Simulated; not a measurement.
# Phonons of LiBr, coloured by their Grüneisen parameters

LiBr (space group Fm3̄m, No. 225), a = 5.310 Å. Phonons computed with LDA in Quantum ESPRESSO and phonopy from the forces in 3 × 3 × 3 supercells with displaced atoms (a plane-wave cutoff of 612 eV and 6 × 6 × 6 k-points for the unit cell).

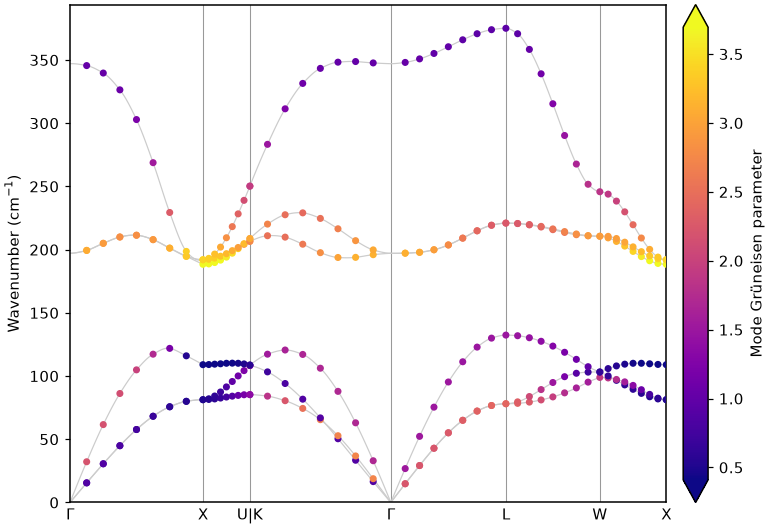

The Grüneisen parameter of a mode, −d ln ω / d ln V, tells how its frequency responds to a change of volume; here it comes from phonons at 98.5 and 101.5 % of the volume. Apart from Γ itself it runs on this path from 0.40 (between X and U, about 25 % of the way from X, 109 cm⁻¹) to 3.82 (at X, 188 cm⁻¹). All the modes shown soften when the crystal expands.

Wall times in the study that this comes from, which may hold more runs than are used here (LDA, LiBr, cutoff 45 Ry), on shared hosts:

| program | run | atoms | k-mesh | supercell | hardware | runs | wall time |
| --- | --- | --- | --- | --- | --- | --- | --- |
| Quantum ESPRESSO's pw.x | SCF | 2 | 6×6×6 | – | 8 MPI ranks of Intel Xeon at 2.70GHz | 1 | 3.1 s |
| Quantum ESPRESSO's pw.x | cell relaxation | 2 | 8×8×8 | – | 8 MPI ranks of Intel Xeon at 2.70GHz | 1 | 12 s |
| Quantum ESPRESSO's pw.x | SCF | 2 | 8×8×8 | – | 8 MPI ranks of Intel Xeon at 2.70GHz | 6 | 3.2 to 4 s each |
| Quantum ESPRESSO's ph.x | phonons by linear response | 2 | 8×8×8 | – | 8 MPI ranks of Intel Xeon at 2.70GHz | 6 | 22 to 38 s each |
| Quantum ESPRESSO's pw.x | SCF | 54 in the unit cell | 2×2×2 | 3×3×3 | 4 MPI ranks of Intel Xeon at 2.70GHz | 7 | 12 to 17 min each |

Each time is that of one step. Some steps read the files of earlier runs, which need not all be listed here.

[This study's Quantum ESPRESSO runs used version 7.5.]
